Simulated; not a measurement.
## Run report: LiPb, single-point calculation

- system: LiPb (2 atoms in the cell)
- method: DFT PBEsol, spin-orbit coupling, plane waves, PAW

The structure derives from an entry of the Crystallography Open Database. It belongs to a series of runs on one base structure; here: spin-orbit coupling: topological invariants.

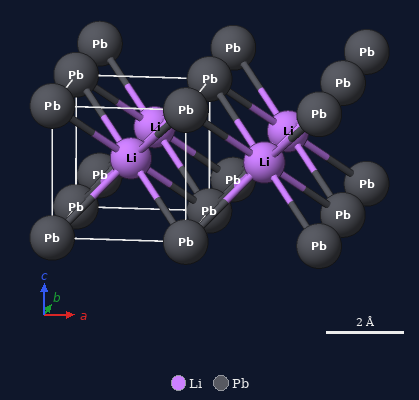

**Figure 1.** The structure as given in the input (ball-and-stick view of the cell of the calculation, repeated 2 × 2 × 1, seen slightly off an axis). An atom can appear more than once, as a periodic image.

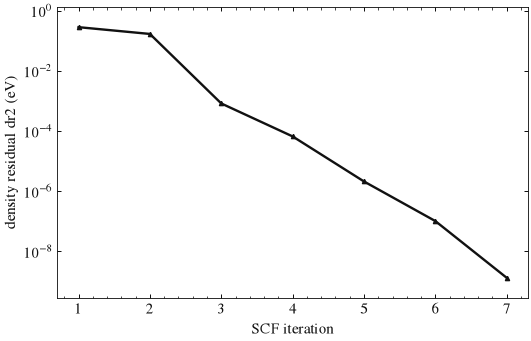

**Figure 2.** Convergence of the self-consistent field: density residual dr2 against the SCF iteration. The residual falls at every step.

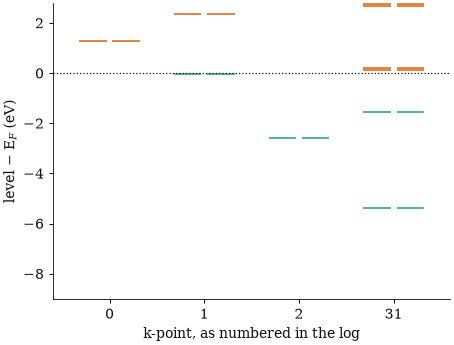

**Figure 3.** Kohn–Sham levels near the Fermi level (dotted) at the few k-points that the log prints; levels within 0.02 eV of each other stand side by side. The system is metallic on the full mesh.

The input and output of the run follow.

**Input file**
```yaml
crystal:
  lattice:
    - [2.4935001849, 1.4396230029, 2.062669918]
    - [-2.4935001849, 1.4396230029, 2.062669918]
    - [0.0, -2.8792460059, 2.062669918]
  atoms:
    - { symbol: Li, position: [0.5, 0.5, 0.5] }
    - { symbol: Pb, position: [0.0, 0.0, 0.0] }
basis:
  ecutwfc: 420
  ecutrho_ratio: 4
kpoints:
  mp_grid: { grid: [6, 6, 6] }
hamiltonian:
  xc: pbesol
scf:
  occupations: { method: gaussian, width: 0.05 }
output:
  forces: true
  stress: true
  eigenvalues: true
  populations: true
  topological_invariants: true
magnetization:
  noncollinear: true
  spin_orbit: true
```

Run as:
```bash
dft run input.yaml --threads 4 --pin off --max-ram 9216MiB --backend cpu --events-out ev --progress --plain --runs-dir out
```

**Log**
```
Engine: dft, aarch64-unknown-linux-gnu
Pseudopotentials: kind: paw_fr
Pseudopotential: Li, paw_fr, valence charge 3, recommended cutoff 420 eV (normal), Li.paw#standard-fr
Pseudopotential: Pb, paw_fr, valence charge 14, recommended cutoff 420 eV (normal), Pb.paw#standard-fr
Functional definition: PBEsol
  exchange = pbesol_x
  correlation = pbesol_c
non-collinear run that drives no moment, with spin-orbit: no starting moment large enough to seed its density (crystal.atoms[].spin), no starting occupations that ask for one, no magnetisation constraint and no magnetic field, so the semilocal B_xc is pinned to zero
Crystal: 2 atoms, lattice volume = 44.426 Å³
Basis set: ecut = 420 eV, 871 PW (Γ), exchange–correlation on 48×48×48 points (8 copies of the dense FFT grid, shifted against one another)
Bands: 26, of which v1, the nominal top of the filled ones, is band 17 counted from 1 (16 counted from 0)
Symmetry: 12 space group operations + 12 with time reversal
Magnetic group: BNS 166.98 (UNI 1328), of the structure as read, at distance tolerance 3.5e-5 Å
k-points: 32 of 216
Projection manifold: j_resolved (fully-relativistic pseudo-atomic orbitals)
Non-local potential: Li, projectors of the file, l = 0: 3, l = 1: 4, l = 2: 2
Non-local potential: Pb, projectors of the file, l = 0: 2, l = 1: 4, l = 2: 4, l = 3: 4
PAW form: soft (Blöchl's): semilocal exchange-correlation on the pseudo side does not see the compensation charge
PAW frozen core: Pb, regenerated for the run's functional, and the local potential with it (the file was generated under x = pbe(κ = 0.804, μ = 0.2195149727645171), c = pbe(β = 0.06672455060314922))
PAW one-centre angular grid: Li, 110 points (default); XC on 64 Gauss nodes
PAW one-centre angular grid: Pb, 590 points (default); XC on 96 Gauss nodes
Initial density: superposition of atomic densities (chi_scale 0.1, normalization cell, long waves kept (reshape's long-wave potential 0.00 eV rms))
Initial wavefunctions: pseudopotential atomic-orbital guess
Functional: x = pbesol(κ = 0.804, μ = 0.12345679012345678), c = pbesol(β = 0.046)
SCF iter   1: F=—  HF=-11996.534897 eV  |F-HF|=—  |Δ(HF+E_count)|=         —  Δρ=2.13e-2  dr2=2.82e-1  dr2_m=0.00e0 (ungated)  ethr=3.10e-3  |M|=0.00e0 ∫|m|=0.00e0 μB  |m|>n=0.0e0 m-floor=0.0e0 τ_xc=0.0e0  β_m=0.30  ⟨swp⟩=10.9  Hψ=2762  notcnv=0  defer=2
preconditioner: auto → none  [metal: Δε(μ)=0.043 eV  Ē_g=16.910 eV  σ=0.050 eV  W_gap=0.44  n_scr=6 (ndim 8)  ℏωp=21.6 eV  f_vac=0.000  D(μ)=1.70/eV (n_scr^D=18)  sad-step TF]
SCF iter   2: F=—  HF=-11996.477075 eV  |F-HF|=—  |Δ(HF+E_count)|=   5.78e-2  Δρ=1.64e-2  dr2=1.68e-1  dr2_m=0.00e0 (ungated)  ethr=1.66e-3  |M|=0.00e0 ∫|m|=0.00e0 μB  |m|>n=0.0e0 m-floor=0.0e0 τ_xc=0.0e0  β_m=0.65  ⟨swp⟩=2.0  Hψ=612  notcnv=0  defer=124
SCF iter   3: F=—  HF=-11996.403432 eV  |F-HF|=—  |Δ(HF+E_count)|=   7.36e-2  Δρ=1.55e-3  dr2=8.24e-4  dr2_m=0.00e0 (ungated)  ethr=9.86e-4  |M|=0.00e0 ∫|m|=0.00e0 μB  |m|>n=0.0e0 m-floor=0.0e0 τ_xc=0.0e0  β_m=0.77  ⟨swp⟩=3.4  Hψ=705  notcnv=0  defer=134
SCF iter   4: F=—  HF=-11996.403241 eV  |F-HF|=—  |Δ(HF+E_count)|=   1.91e-4  Δρ=3.64e-4  dr2=6.62e-5  dr2_m=0.00e0 (ungated)  ethr=4.85e-6  |M|=0.00e0 ∫|m|=0.00e0 μB  |m|>n=0.0e0 m-floor=0.0e0 τ_xc=0.0e0  β_m=0.76  ⟨swp⟩=2.1  Hψ=707  notcnv=0  defer=132
SCF iter   5: F=—  HF=-11996.403217 eV  |F-HF|=—  |Δ(HF+E_count)|=   2.38e-5  Δρ=8.41e-5  dr2=2.11e-6  dr2_m=0.00e0 (ungated)  ethr=3.89e-7  |M|=0.00e0 ∫|m|=0.00e0 μB  |m|>n=0.0e0 m-floor=0.0e0 τ_xc=0.0e0  β_m=0.76  ⟨swp⟩=2.0  Hψ=623  notcnv=0  defer=132
SCF iter   6: F=—  HF=-11996.403218 eV  |F-HF|=—  |Δ(HF+E_count)|=   9.17e-7  Δρ=2.09e-5  dr2=1.02e-7  dr2_m=0.00e0 (ungated)  ethr=1.24e-8  |M|=0.00e0 ∫|m|=0.00e0 μB  |m|>n=0.0e0 m-floor=0.0e0 τ_xc=0.0e0  β_m=0.88  ⟨swp⟩=3.0  Hψ=636  notcnv=0  defer=132
SCF iter   7: F=-11996.403218 eV  HF=-11996.403218 eV  |F-HF|=3.27e-10  |Δ(HF+E_count)|=   4.76e-8  Δρ=2.23e-6  dr2=1.33e-9  dr2_m=0.00e0 (ungated)  ethr=5.88e-10  |M|=0.00e0 ∫|m|=0.00e0 μB  |m|>n=0.0e0 m-floor=0.0e0 τ_xc=0.0e0  ⟨swp⟩=10.8  Hψ=2148  notcnv=0
Converged-ψ floor refinement (derivative, response, wavefunction or occupation consumer): ⟨swp⟩=8.2  Hψ=4394  notcnv=0
SCF 1 converged in 7 iterations: F = -11996.403218 eV  dr2 = 1.33e-9
  greatest PAW one-centre occupation: 0.999 electrons in one spin orbital (limit 2), on the Li atom at site 0 (counted from 0), in its partial waves of l = 0
SCF converged after 7 iterations
Magnetization: |M| = 0.0000 μB,  M = (+0.0000, +0.0000, +0.0000) μB
Absolute magnetization: 0.0000 μB (∫|m|)
  site 0: m = (+0.0000, +0.0000, +0.0000) μB, |m| = 0.0000 μB  (R = 1.26 Å)
  site 1: m = (+0.0000, +0.0000, +0.0000) μB, |m| = 0.0000 μB  (R = 1.26 Å)
Free energy (F): -11996.403218 eV
Harris-Foulkes:  -11996.403218 eV  (|F-HF|=3.27e-10)
Internal energy: -11996.401469 eV  (E = F + TS)
E sigma→0 (E₀):  -11996.402344 eV
Entropy (-TS):   -0.001749 eV (-0.875 meV/atom)
Fermi energy:    7.842165 eV
--- Per-component energies (eV) ---
  E_band       = -142.240316
  E_kinetic    = 313.156423
  E_local      = -1251.384563  (includes V_loc(G=0)·N_el)
  E_nonlocal   = 319.271076
  E_hartree    = 487.179803
  E_xc         = -229.546783
  E_vxc        = -146.633658  (∫ρ·V_xc dr)
  E_paw        = -10315.809476  (= ΣΔE_a)
  E_vpaw       = -351.007918  (= ΣTr[D̂ρ^β])
  E_aug_tail   = 0.000061  (compensation charges beyond the density's cutoff)
  E_ewald      = -1319.342553
  E_core_change = 0.074543  (= ΣΔE_core)
  E_smearing   = -0.001749  (= −TS)
  E_closure    = 0.000000  (closes the sum)
  Σ components = -11996.403218   (vs F -11996.403218, Δ=0.00e0)
--- Forces (eV/Å), atoms counted from 1 ---
  atom   1  Li     0.00000000     0.00000000    -0.00000000
  atom   2  Pb    -0.00000000     0.00000000    -0.00000000
  max |Σ_I F_I| component: 7.33e-30 eV/Å
--- Stress (GPa, compression-positive) ---
       -0.831861       0.000000       0.000000
        0.000000      -0.831861       0.000000
        0.000000       0.000000      -1.076753
  P = ⅓ Tr σ = -0.9135 GPa (-9.135 kbar)
--- Band table (eV; the first three rows and the last of 32) ---
  k-point 0: bands = ["-38.0769", "-38.0769", "-9.9630", "-9.9630", "-9.9629", "-9.9629", "-7.4454", "-7.4454", "-7.4433", "-7.4433", "-7.2772", "-7.2772", "-2.3354", "-2.3354", "9.1234", "9.1234", "10.7568", "10.7568", "10.8191", "10.8191", "13.5215", "13.5215", "14.5412", "14.5412", "14.5437", "14.5437"]
  k-point 1: bands = ["-38.0766", "-38.0766", "-9.9641", "-9.9641", "-9.9511", "-9.9511", "-7.4450", "-7.4450", "-7.4192", "-7.4192", "-7.2915", "-7.2915", "-2.0637", "-2.0637", "7.8139", "7.8139", "10.1983", "10.1983", "11.1806", "11.1806", "13.8018", "13.8018", "14.7774", "14.7774", "17.0420", "17.0420"]
  k-point 2: bands = ["-38.0760", "-38.0760", "-9.9665", "-9.9665", "-9.9305", "-9.9305", "-7.4490", "-7.4490", "-7.3673", "-7.3673", "-7.3166", "-7.3166", "-1.3436", "-1.3436", "5.2419", "5.2419", "10.9710", "10.9710", "12.2763", "12.2763", "13.9364", "13.9364", "15.4725", "15.4725", "16.4935", "16.4935"]
  k-point 31: bands = ["-38.0734", "-38.0734", "-9.9234", "-9.9234", "-9.9217", "-9.9217", "-7.4789", "-7.4789", "-7.2656", "-7.2656", "-7.2641", "-7.2641", "2.4429", "2.4429", "6.2912", "6.2912", "7.9546", "7.9546", "8.0268", "8.0268", "10.4987", "10.4987", "10.5792", "10.5792", "10.6950", "10.6950"]
--- Löwdin populations: 2 sites ---
  site symbol       q [e]
     0     Li      2.3305
     1     Pb     14.5793
  spilling = 0.005306 (of n_electrons = 17.000000)
--- Topological invariants of the lowest 17 bands, as many as the electrons (of this functional, at the state reached) ---
  no Z2 indices: the filled and the empty bands touch
  bands 17 and 18 are not found separated in these cells of the mesh, within one of each symmetry-equivalent set of those that the search began with, neighbours on one line: 28
    smallest gap kept 0 eV, known to 1.6e-4 eV, at k = (0.3333, 0.3333, 0.5000) in reciprocal vectors, cells: 28
  smallest direct gap kept (no minimum is searched for): 0 eV, known to 1.6e-4 eV, at k = (0.0000, 0.0000, 0.0000) in reciprocal vectors
  plane       ν
  k1 = 0      –   in a cell that reaches it, or an image of one, bands 17 and 18 touch: smallest gap kept 0 eV, known to 1.6e-4 eV, at k = (0.0000, 0.0000, 0.0000) in reciprocal vectors
  k1 = 1/2    –   in a cell that reaches it, or an image of one, bands 17 and 18 touch: smallest gap kept 0 eV, known to 1.6e-4 eV, at k = (0.0000, 0.0000, 0.5000) in reciprocal vectors
  k2 = 0      –   in a cell that reaches it, or an image of one, bands 17 and 18 touch: smallest gap kept 0 eV, known to 1.6e-4 eV, at k = (0.0000, 0.0000, 0.0000) in reciprocal vectors
  k2 = 1/2    –   in a cell that reaches it, or an image of one, bands 17 and 18 touch: smallest gap kept 0 eV, known to 1.6e-4 eV, at k = (0.0000, 0.0000, 0.5000) in reciprocal vectors
  k3 = 0      –   in a cell that reaches it, or an image of one, bands 17 and 18 touch: smallest gap kept 0 eV, known to 1.6e-4 eV, at k = (0.0000, 0.0000, 0.0000) in reciprocal vectors
  k3 = 1/2    –   in a cell that reaches it, or an image of one, bands 17 and 18 touch: smallest gap kept 0 eV, known to 1.6e-4 eV, at k = (0.0000, 0.0000, 0.5000) in reciprocal vectors
```

**File populations.tsv**
```
# site	symbol	l	j	q
# orbitals = lowdin
# n_electrons = 17.000000
# spilling = 0.005306
0	Li	0_1S	0.5	1.968065
0	Li	0_2S	0.5	0.362397
1	Pb	0_6S	0.5	1.753887
1	Pb	1_6P	0.5	1.216052
1	Pb	1_6P	1.5	1.620431
1	Pb	2_5D	1.5	3.996121
1	Pb	2_5D	2.5	5.992853
```

**Results in brief**

- outcome: converged
- space group (tolerance 0.01 Å): R-3m (166)
- electrons treated: 17
- free energy: −11996.4032 eV
- Fermi energy: 7.842 eV
- gap on the k-point mesh: none (metallic)
- net moment of the cell: 0.00 μB
- integrated absolute moment: 0.00 μB
- pressure: −0.91 GPa
- largest force (length of the vector): under 0.001 eV/Å
- hardware: 4 threads of Arm Neoverse V1, 24 GiB of memory available, shared host
- wall time: 3.6 s (CPU time 12 s)
- peak memory: 0.5 GiB
